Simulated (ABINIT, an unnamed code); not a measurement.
# Excitons of AlN (P6_3/mmc) on ever denser meshes, part 2 of 3

Aim: follow the lowest exciton of AlN (P6_3/mmc) as the mesh is refined.

ABINIT 10.8.3.22 (patched build) and the unnamed code; LDA and many-body steps on it, plane waves. Known limits of the many-body steps: not at the basis limit; coarse k mesh; bindings not settled in the k mesh.

So far. Step 5 (Excitons): The lowest state lies at 3.603 eV, 0.830 eV under the direct gap. Step 6 (Triplet (no exchange term)): The lowest triplet lies at 3.530 eV; without spin-orbit coupling triplets are dark, so no spectrum is read.

### 7. Beyond Tamm-Dancoff

Level of this step: Bethe-Salpeter equation on LDA with a scissors shift, plane waves, norm-conserving pseudopotentials (ABINIT).

run.abi

```
acell 3*1.0 Angstrom
rprim 
  3.312115741816 -0.000000000004 0.000000000000
  -1.656057870905 2.868376372688 0.000000000000
  0.000000000000 0.000000000000 4.187563000000
ntypat 2
znucl 13 7
natom 4
typat 1 1 2 2
xred 
  0.333333333333 0.666666666667 0.750000000000
  0.666666666667 0.333333333333 0.250000000000
  0.333333333333 0.666666666667 0.250000000000
  0.666666666667 0.333333333333 0.750000000000
pp_dirpath "pseudos"
pseudos "Al.upf, N.upf"
ecut 36
ngkpt 3 3 2
nshiftk 1
shiftk 0 0 0
kptopt 1
chksymbreak 0
istwfk *1
occopt 1
irdwfk 1
optdriver 99
bs_calctype 1
mbpt_sciss 1.135 eV
bs_loband 5
nband 10
bs_exchange_term 1
bs_coulomb_term 11
bs_coupling 1
bs_algorithm 1
bs_freq_mesh 0 8 0.05 eV
zcut 0.15 eV
ecuteps 3.6
ecutwfn 18
inclvkb 2
irdscr 1
indata_prefix "in"
outdata_prefix "out"
tmpdata_prefix "tmp"
```

Started as:

```
abinit run.abi > log
```

Numbers of over 12 decimals in the logs are rounded to 6 here.

The program printed:

```text
.Version 10.8.3.22 of ABINIT. v10.8.2 released Aug 2026.

 Symmetries : space group P6_3/m m c (#194); Bravais hP (primitive hexag.)
[... echo of the input left out ...]
== DATASET  1 ==================================================================
-   mpi_nproc: 1, omp_nthreads: -1 (-1 if OMP is not activated)

--- !DatasetInfo
iteration_state: {dtset: 1, }
dimensions: {natom: 4, nkpt: 6, mband: 10, nsppol: 1, nspinor: 1, nspden: 1, mpw: 996, }
cutoff_energies: {ecut:  18.0, pawecutdg:  -1.0, }
electrons: {nelect:   1.60000000E+01, charge:   0.00000000E+00, occopt:   1.00000000E+00, tsmear:   1.00000000E-02, }

 Exciton: Calculation of dielectric properties by solving the Bethe-Salpeter equation
 in frequency domain and reciprocal space on a transitions basis set.
 Based on a program developed by L. Reining, V. Olevano, F. Sottile,
 S. Albrecht, and G. Onida. Incorporated in ABINIT by M. Giantomassi.

.Using double precision arithmetic ; gwpc =  8

[... cell and pseudopotentials left out ...]
--------------------------------------------------------------------------------

 ==== K-mesh for the wavefunctions ====
 Number of points in the irreducible wedge :     6
[... list of points left out ...]
 Together with 24 symmetry operations and time-reversal symmetry
 yields    18 points in the full Brillouin Zone.

 ==== Q-mesh for the screening function ====
 Number of points in the irreducible wedge :     6
[... list of points left out ...]
 Together with 24 symmetry operations and time-reversal symmetry
 yields    18 points in the full Brillouin Zone.

 vcoul_init : cutoff-mode = AUXILIARY_FUNCTION
 q-points for optical limit:   1
     1)      0.000010    0.000020    0.000030
 setmesh: FFT mesh size selected  =    15x   15x   24
[...]
q = (  0.862691  0.000000  0.000000) [r.l.u.]
 q = (  0.000000  0.862691  0.000000) [r.l.u.]
 q = (  0.000000  0.000000  1.259448) [r.l.u.]
 q = (  0.996149 -0.498075  0.000000) [r.l.u.]
 q = ( -0.000000  0.862691  0.000000) [r.l.u.]
 q = (  0.000000  0.000000  1.259448) [r.l.u.]
 Number of electrons calculated from density =   15.9902; Expected =   16.0000
 average of density, n =  0.059560
 r_s =    1.5885
 omega_plasma =   23.5414 [eV]

. Writing resonant excitonic Hamiltonian on file out_BSR; file size=   0.00 [Gb].
. Writing coupling excitonic Hamiltonian on file out_BSC; file size=   0.00 [Gb].
. Direct diagonalization of the full excitonic Hamiltonian, Matrix size= 288
. Using LAPACK sequential version to solve FHv = ev with H positive definite.
 First excitonic eigenvalue:    3.61 [eV].
 Last  excitonic eigenvalue:   12.58 [eV].

 GW  direct gap       4.43  0.00 [eV]
 EXC direct gap       3.61  0.00 [eV]
 EXC binding energy   0.83  0.00 [eV]

 Excitonic eigenvalues up to the GW energy gap [eV]
145 (  3.61  0.00)

 Macroscopic dielectric function:
 omega [eV] <KS_RPA_nlf>  <GW_RPA_nlf>  <BSE>
   0.0000   3.5743   0.0000   3.1907   0.0000   3.5664   0.0000
   0.0500   3.5745   0.0011   3.1908   0.0006   3.5666   0.0010
   0.1000   3.5751   0.0022   3.1911   0.0012   3.5671   0.0021
[...]
0.4000   3.5861   0.0089   3.1971   0.0048   3.5776   0.0085
   0.4500   3.5893   0.0101   3.1988   0.0054   3.5806   0.0096

 Writing KS-RPA macroscopic dielectric function without local fields to file: out_RPA_NLF_MDF
 Writing GW-RPA macroscopic dielectric function without local fields to file: out_GW_NLF_MDF
 Writing EXC Macroscopic dielectric function to file: out_EXC_MDF

== END DATASET(S) ==============================================================
================================================================================

 -outvars: echo values of variables after computation  --------
           etotal      0.0000000000E+00
            nband          10
             nkpt           6
          spgroup         194
 [... the other variables as echoed above ...]

 Calculation completed.
```

Numbers from this step:

```yaml
direct_gap_of_the_transition_levels: 4.433 eV
transitions_in_the_window: 144
lowest_state: 3.61 eV
binding_of_the_lowest_state_below_the_direct_gap: 0.8230 eV
coulomb_term_of_one_mesh_cell: 0.9333 eV
```

The binding is 0.88 times the screened Coulomb term of one mesh cell (0.93 eV), so it is not shown settled.

The lowest state lies at 3.610 eV, 0.823 eV under the direct gap.

### 8. RPA with local fields (no direct term)

run.abi, as its differences from that of step 7:

```diff
@@ -28,9 +28,9 @@
 mbpt_sciss 1.135 eV
-bs_loband 5
-nband 10
+bs_loband 3
+nband 14
 bs_exchange_term 1
-bs_coulomb_term 11
-bs_coupling 1
-bs_algorithm 1
-bs_freq_mesh 0 8 0.05 eV
+bs_coulomb_term 0
+bs_coupling 0
+bs_algorithm 2
+bs_freq_mesh 0 10 0.1 eV
 zcut 0.15 eV
@@ -40,2 +40,4 @@
 irdscr 1
+bs_haydock_niter 300
+bs_haydock_tol -0.02 0
 indata_prefix "in"
```

Started as:

```
abinit run.abi > log
```

The program printed:

```text
.Version 10.8.3.22 of ABINIT. v10.8.2 released Aug 2026.

 Symmetries : space group P6_3/m m c (#194); Bravais hP (primitive hexag.)
[... echo of the input left out ...]
== DATASET  1 ==================================================================
-   mpi_nproc: 1, omp_nthreads: -1 (-1 if OMP is not activated)

--- !DatasetInfo
iteration_state: {dtset: 1, }
dimensions: {natom: 4, nkpt: 6, mband: 14, nsppol: 1, nspinor: 1, nspden: 1, mpw: 996, }
cutoff_energies: {ecut:  18.0, pawecutdg:  -1.0, }
[...]
0.1000   4.9553   0.0026   4.4387   0.0015   4.3134   0.0014
   0.2000   4.9579   0.0052   4.4402   0.0029   4.3148   0.0027
[...]
0.8000   5.0108   0.0219   4.4700   0.0121   4.3422   0.0111
   0.9000   5.0263   0.0250   4.4785   0.0137   4.3501   0.0126

== END DATASET(S) ==============================================================
================================================================================

 -outvars: echo values of variables after computation  --------
           etotal      0.0000000000E+00
            nband          14
             nkpt           6
          spgroup         194
 [... the other variables as echoed above ...]

 Calculation completed.
```

Numbers from this step:

```
direct gap of the transition levels : 4.433 eV
transitions in the window           : 648
```

### 9. Dielectric constant by perturbation theory

This step: unnamed code; DFT, LDA, linear response to an electric field, plane waves, PAW.

The response to a uniform field gives ε∞, a yardstick for the screening that GW builds on its mesh.

input.yaml

```yaml
crystal:
  lattice:
    - [3.3121157418, 0.0, 0.0]
    - [-1.6560578709, 2.8683763727, 0.0]
    - [0.0, 0.0, 4.187563]
  atoms:
    - { symbol: Al, position: [0.3333333333, 0.6666666667, 0.75] }
    - { symbol: Al, position: [0.6666666667, 0.3333333333, 0.25] }
    - { symbol: "N", position: [0.3333333333, 0.6666666667, 0.25] }
    - { symbol: "N", position: [0.6666666667, 0.3333333333, 0.75] }
kpoints:
  mp_grid: { grid: [6, 6, 6] }
hamiltonian:
  xc: lda
scf:
  occupations: { method: fixed }
dielectric: {}
```

Started as:

```
dft run input.yaml --threads 1 --pin off --max-ram 1382MiB --backend cpu --events-out ev --progress --plain --runs-dir out
```

The program printed:

```text
Engine: dft, aarch64-unknown-linux-gnu
Pseudopotentials: kind: paw
Pseudopotential: Al, paw, valence charge 3, recommended cutoff 420 eV (normal), Al.paw
Pseudopotential: N, paw, valence charge 5, recommended cutoff 420 eV (normal), N.paw
Functional definition: SPW92
  exchange = slater_x
  correlation = pw_c
Crystal: 4 atoms, lattice volume = 39.784 Å³
[...]
-0.00000    2.54147    0.00000
[...]
site 2:
[...]
-0.00000   -0.00000   -3.15814
    site 3:
        -2.54147   -0.00000   -0.00000
        -0.00000   -2.54147   -0.00000
        -0.00000   -0.00000   -3.15814
  Z* charge neutrality: 4.025e-3 e pre-enforcement
  solved inside a basis spanned on kpoints, on 6×6×6 k-points, its susceptibility summed on 12×12×8: ε∞ is read to err by 1.7e-2, Z* by 1.6e-2 e (field_mesh: kpoints solves on kpoints); Z* is corrected for what the basis lacks
[key lines of the parts left out:]
SCF converged after 7 iterations
Free energy (F): -1779.306537 eV
Fermi energy:    8.701279 eV
```

Run time: 38 s. Hardware: 1 thread; peak memory 0.39 GiB.

The field response gives a mean ε∞ of 4.67, which the model screening below takes as its input.

### 10. Model screening

This step: ABINIT 10.8.3.22 (patched build); Bethe-Salpeter equation on LDA with a scissors shift, plane waves, norm-conserving pseudopotentials.

run.abi, as its differences from that of step 8:

```diff
@@ -31,3 +31,3 @@
 bs_exchange_term 1
-bs_coulomb_term 0
+bs_coulomb_term 21
 bs_coupling 0
@@ -39,3 +39,4 @@
 inclvkb 2
-irdscr 1
+mdf_epsinf 4.66
+irdden 1
 bs_haydock_niter 300
```

Started as:

```
abinit run.abi > log
```

The program printed:

```text
.Version 10.8.3.22 of ABINIT. v10.8.2 released Aug 2026.

 Symmetries : space group P6_3/m m c (#194); Bravais hP (primitive hexag.)
[... echo of the input left out ...]
== DATASET  1 ==================================================================
-   mpi_nproc: 1, omp_nthreads: -1 (-1 if OMP is not activated)

--- !DatasetInfo
iteration_state: {dtset: 1, }
dimensions: {natom: 4, nkpt: 6, mband: 14, nsppol: 1, nspinor: 1, nspden: 1, mpw: 996, }
cutoff_energies: {ecut:  18.0, pawecutdg:  -1.0, }
[...]
0.1000   4.9553   0.0026   4.4387   0.0015   5.1402   0.0028
   0.2000   4.9579   0.0052   4.4402   0.0029   5.1430   0.0056
[...]
0.8000   5.0108   0.0219   4.4700   0.0121   5.2002   0.0235
   0.9000   5.0263   0.0250   4.4785   0.0137   5.2169   0.0269

== END DATASET(S) ==============================================================
================================================================================

 -outvars: echo values of variables after computation  --------
           etotal      0.0000000000E+00
            nband          14
             nkpt           6
          spgroup         194
 [... the other variables as echoed above ...]

 Calculation completed.
```

This step gave:

* direct gap of the transition levels: 4.433 eV
* transitions in the window: 648
* Coulomb term of one mesh cell: 0.9809 eV

The ε₂ has structure finer than the step of the table below, so its rows give means over 0.5 eV, whole bins alone (the curve runs from 0 to 10 eV). Peaks (eV: height): BSE 3.50: 3.97, 5.10: 8.36, 7.00: 12.0, 8.00: 20.8; no electron-hole interaction 4.40: 3.36, 6.00: 5.26, 8.00: 8.75, 9.30: 24.2; Kohn-Sham, no shift 3.30: 3.51, 4.90: 5.54, 6.90: 8.46, 8.10: 24.1.

Mean over the three Cartesian directions of q; broadening 0.15 eV; transition window only. Limits: finite bands, cutoff and mesh; coarse k mesh; exciton not shown settled in the k mesh. The ε₂ by photon energy; means over each step:

| photon energy (eV) | BSE | no electron-hole interaction | Kohn-Sham, no shift |
| --- | --- | --- | --- |
| 0.5 | 0.0143 | 0.00746 | 0.0133 |
| 1.0 | 0.0306 | 0.0154 | 0.0286 |
| 1.5 | 0.0517 | 0.0247 | 0.0495 |
| 2.0 | 0.0847 | 0.0365 | 0.0860 |
| 2.5 | 0.155 | 0.0533 | 0.188 |
| 3.0 | 0.468 | 0.0821 | 1.14 |
| 3.5 | 2.65 | 0.153 | 1.68 |
| 4.0 | 0.826 | 0.599 | 0.422 |
| 4.5 | 0.795 | 2.12 | 1.15 |
| 5.0 | 4.81 | 0.485 | 3.25 |
| 5.5 | 2.08 | 0.690 | 0.780 |
| 6.0 | 0.994 | 3.41 | 1.03 |
| 6.5 | 2.15 | 1.01 | 2.32 |
| 7.0 | 9.12 | 0.904 | 5.44 |
| 7.5 | 11.0 | 1.52 | 5.77 |
| 8.0 | 17.4 | 5.68 | 15.9 |
| 8.5 | 9.11 | 4.58 | 15.4 |
| 9.0 | 6.41 | 12.2 | 6.88 |
| 9.5 | 2.07 | 17.6 | 2.46 |

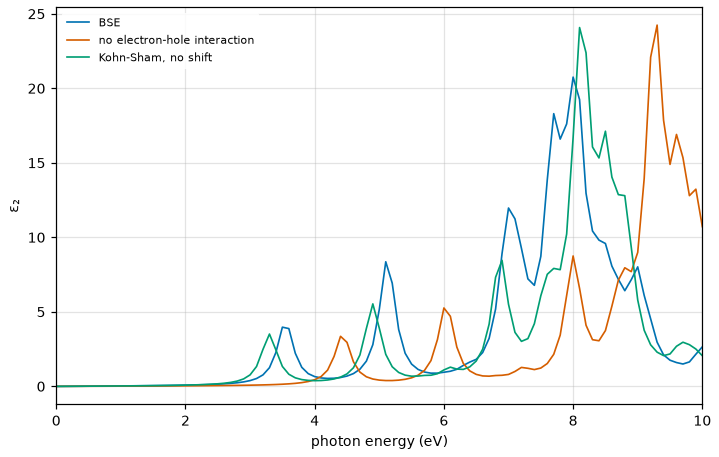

ε₂, plotted against photon energy.

### 11. Empty states on the mesh, 3×3×4 mesh, 24 bands

This step: DFT, LDA, plane waves, norm-conserving pseudopotentials.

run.abi

```
acell 3*1.0 Angstrom
rprim 
  3.312115741816 -0.000000000004 0.000000000000
  -1.656057870905 2.868376372688 0.000000000000
  0.000000000000 0.000000000000 4.187563000000
ntypat 2
znucl 13 7
natom 4
typat 1 1 2 2
xred 
  0.333333333333 0.666666666667 0.750000000000
  0.666666666667 0.333333333333 0.250000000000
  0.333333333333 0.666666666667 0.250000000000
  0.666666666667 0.333333333333 0.750000000000
pp_dirpath "pseudos"
pseudos "Al.upf, N.upf"
ecut 36
ngkpt 3 3 4
nshiftk 1
shiftk 0.11 0.21 0.31
kptopt 3
chksymbreak 0
iscf -2
irdden 1
istwfk *1
nband 24
nbdbuf 4
tolwfr 1e-09
nstep 60
prtvol 0
indata_prefix "in"
outdata_prefix "out"
tmpdata_prefix "tmp"
```

Started as:

```
abinit run.abi > log
```

The program printed:

```text
.Version 10.8.3.22 of ABINIT. v10.8.2 released Aug 2026.

 Symmetries : space group P6_3/m m c (#194); Bravais hP (primitive hexag.)
[... echo of the input left out ...]
== DATASET  1 ==================================================================
-   mpi_nproc: 1, omp_nthreads: -1 (-1 if OMP is not activated)

--- !DatasetInfo
iteration_state: {dtset: 1, }
dimensions: {natom: 4, nkpt: 36, mband: 24, nsppol: 1, nspinor: 1, nspden: 1, mpw: 2792, }
cutoff_energies: {ecut:  36.0, pawecutdg:  -1.0, }
[...]
-0.33044   -0.20153    0.02933    0.14298    0.14942    0.20092    0.21643    0.26489
   0.41620    0.44806    0.55701    0.57986    0.65247    0.68128    0.69163    0.70465
   0.71264    0.76887    0.88610    0.89339    0.91349    0.96480    1.11452    1.11852
 prteigrs : prtvol=0 or 1, do not print more k-points.

== END DATASET(S) ==============================================================
================================================================================

 -outvars: echo values of variables after computation  --------
            nband          24
             nkpt          36
          spgroup         194
 [... the other variables as echoed above ...]

 Calculation completed.
```

This step gave:

| Quantity | Value |
| --- | --- |
| gap | 4.117 eV |
| k of the valence top | 0.0367, 0.07, 0.0775 |
| k of the conduction bottom | 0.0367, 0.07, 0.0775 |
| least direct gap | 4.117 eV |
| k points computed | 36 |
| lowest point of the top converged band, above the valence top | 17.10 eV |

On this mesh the gap is 4.117 eV.

### 12. Denser, shifted k mesh (3×3×4)

This step: Bethe-Salpeter equation on LDA with a scissors shift, plane waves, norm-conserving pseudopotentials.

run.abi, as its differences from that of step 11:

```diff
@@ -22,10 +22,23 @@
 chksymbreak 0
-iscf -2
+istwfk *1
+occopt 1
+irdwfk 1
+optdriver 99
+bs_calctype 1
+mbpt_sciss 1.135 eV
+bs_loband 3
+nband 13
+bs_exchange_term 1
+bs_coulomb_term 21
+bs_coupling 0
+bs_algorithm 2
+bs_freq_mesh 0 11 0.1 eV
+zcut 0.15 eV
+ecuteps 3
+ecutwfn 18
+inclvkb 2
+mdf_epsinf 4.66
 irdden 1
-istwfk *1
-nband 24
-nbdbuf 4
-tolwfr 1e-09
-nstep 60
-prtvol 0
+bs_haydock_niter 300
+bs_haydock_tol -0.02 0
 indata_prefix "in"
```

Started as:

```
abinit run.abi > log
```

The program printed:

```text
.Version 10.8.3.22 of ABINIT. v10.8.2 released Aug 2026.

 Symmetries : space group P6_3/m m c (#194); Bravais hP (primitive hexag.)
[... echo of the input left out ...]
== DATASET  1 ==================================================================
-   mpi_nproc: 1, omp_nthreads: -1 (-1 if OMP is not activated)

--- !DatasetInfo
iteration_state: {dtset: 1, }
dimensions: {natom: 4, nkpt: 36, mband: 13, nsppol: 1, nspinor: 1, nspden: 1, mpw: 992, }
cutoff_energies: {ecut:  18.0, pawecutdg:  -1.0, }
[...]
0.1000   4.3316   0.0016   3.9292   0.0010   4.5028   0.0018
   0.2000   4.3332   0.0032   3.9302   0.0021   4.5046   0.0037
[...]
0.8000   4.3656   0.0132   3.9511   0.0084   4.5420   0.0152
   0.9000   4.3749   0.0149   3.9570   0.0095   4.5528   0.0172

== END DATASET(S) ==============================================================
================================================================================

 -outvars: echo values of variables after computation  --------
           etotal      0.0000000000E+00
            nband          13
             nkpt          36
          spgroup         194
 [... the other variables as echoed above ...]

 Calculation completed.
```

This step gave:

| Item | Value |
| --- | --- |
| direct gap of the transition levels | 5.253 eV |
| transitions in the window | 1080 |
| Coulomb term of one mesh cell | 0.7785 eV |

The ε₂ has structure finer than the step of the table below, so its rows give means over 0.5 eV, whole bins alone (the curve runs from 0 to 10.9 eV). Peaks (eV: height): BSE 4.60: 2.22, 6.30: 7.29, 7.50: 10.9, 8.50: 9.55; no electron-hole interaction 9.60: 11.7; Kohn-Sham, no shift 8.50: 11.6.

Mean over the three Cartesian directions of q; broadening 0.15 eV; transition window only. Limits: finite bands, cutoff and mesh; coarse k mesh; exciton not shown settled in the k mesh. Table of ε₂ by photon energy; means over each step:

| photon energy (eV) | BSE | no electron-hole interaction | Kohn-Sham, no shift |
| --- | --- | --- | --- |
| 0.5 | 0.00945 | 0.00524 | 0.00816 |
| 1.0 | 0.0195 | 0.0107 | 0.0169 |
| 1.5 | 0.0311 | 0.0167 | 0.0268 |
| 2.0 | 0.0454 | 0.0236 | 0.0392 |
| 2.5 | 0.0644 | 0.0318 | 0.0561 |
| 3.0 | 0.0929 | 0.0423 | 0.0836 |
| 3.5 | 0.144 | 0.0567 | 0.156 |
| 4.0 | 0.298 | 0.0795 | 0.643 |
| 4.5 | 1.37 | 0.130 | 0.619 |
| 5.0 | 1.15 | 0.471 | 0.791 |
| 5.5 | 2.30 | 0.639 | 1.94 |
| 6.0 | 5.60 | 0.791 | 3.58 |
| 6.5 | 6.14 | 1.43 | 3.44 |
| 7.0 | 6.27 | 3.33 | 4.76 |
| 7.5 | 9.69 | 3.63 | 6.78 |
| 8.0 | 8.86 | 4.01 | 8.29 |
| 8.5 | 8.57 | 6.43 | 11.0 |
| 9.0 | 6.56 | 7.69 | 8.07 |
| 9.5 | 4.90 | 10.7 | 5.45 |
| 10.0 | 3.55 | 9.01 | 5.03 |
| 10.5 | 3.24 | 6.00 | 5.01 |

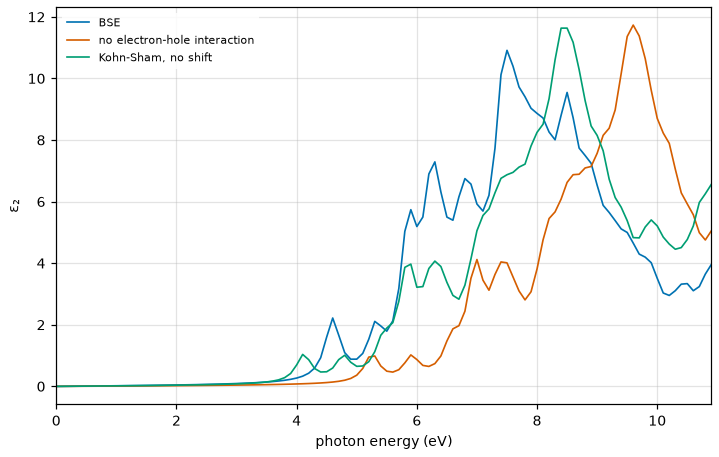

ε₂ against photon energy.

### 13. Empty states on the mesh, 6×6×4 mesh, 24 bands

This step: DFT, LDA, plane waves, norm-conserving pseudopotentials.

run.abi, as its differences from that of step 12:

```diff
@@ -17,3 +17,3 @@
 ecut 36
-ngkpt 3 3 4
+ngkpt 6 6 4
 nshiftk 1
@@ -22,23 +22,10 @@
 chksymbreak 0
+iscf -2
+irdden 1
 istwfk *1
-occopt 1
-irdwfk 1
-optdriver 99
-bs_calctype 1
-mbpt_sciss 1.135 eV
-bs_loband 3
-nband 13
-bs_exchange_term 1
-bs_coulomb_term 21
-bs_coupling 0
-bs_algorithm 2
-bs_freq_mesh 0 11 0.1 eV
-zcut 0.15 eV
-ecuteps 3
-ecutwfn 18
-inclvkb 2
-mdf_epsinf 4.66
-irdden 1
-bs_haydock_niter 300
-bs_haydock_tol -0.02 0
+nband 24
+nbdbuf 4
+tolwfr 1e-09
+nstep 60
+prtvol 0
 indata_prefix "in"
```

Started as:

```
abinit run.abi > log
```

The program printed:

```text
.Version 10.8.3.22 of ABINIT. v10.8.2 released Aug 2026.

 Symmetries : space group P6_3/m m c (#194); Bravais hP (primitive hexag.)
[... echo of the input left out ...]
== DATASET  1 ==================================================================
-   mpi_nproc: 1, omp_nthreads: -1 (-1 if OMP is not activated)

--- !DatasetInfo
iteration_state: {dtset: 1, }
dimensions: {natom: 4, nkpt: 144, mband: 24, nsppol: 1, nspinor: 1, nspden: 1, mpw: 2803, }
cutoff_energies: {ecut:  36.0, pawecutdg:  -1.0, }
[...]
-0.33323   -0.20179    0.02679    0.15216    0.15410    0.21095    0.21548    0.26769
   0.40547    0.43770    0.56632    0.57254    0.66821    0.67679    0.69827    0.71317
   0.71541    0.74896    0.87712    0.87911    0.89767    0.95072    1.09781    1.11201
 prteigrs : prtvol=0 or 1, do not print more k-points.

== END DATASET(S) ==============================================================
================================================================================

 -outvars: echo values of variables after computation  --------
            nband          24
             nkpt         144
          spgroup         194
 [... the other variables as echoed above ...]

 Calculation completed.
```

Numbers from this step:

| Item | Value |
| --- | --- |
| gap | 3.749 eV |
| k of the valence top | 0.0183, 0.035, 0.0775 |
| k of the conduction bottom | 0.0183, 0.035, 0.0775 |
| least direct gap | 3.749 eV |
| k points computed | 144 |
| lowest point of the top converged band, above the valence top | 16.64 eV |

On this mesh the gap is 3.749 eV.

(Continued in part 3 of 3.)

[Paths, hosts, dates, memory and timing lines, banners, echoed tables and standing remarks are left out of the program output.]

[Logs are printed without paths, hosts, clocks, repeated set-up lines and the standing remarks that a program may print on its own settings, such as how far it seeks lower states.]

[Runs of the session that timed out or met a known fault of the program may be left out.]

[Hosts, paths, dates, database ids (printed as entryN), source tags and the programs' standing remarks are cut or masked in the printed files.]

[G0W0 gaps are taken among the corrected bands and points alone; a level outside them can change the order at an edge.]

[Where the unnamed code stands beside ABINIT at settings called matched, ABINIT's density can come from a denser mesh and the files from another edition; pairs whose starting gaps differed by over 0.03 eV were left out, so agreement reads better than it is.]
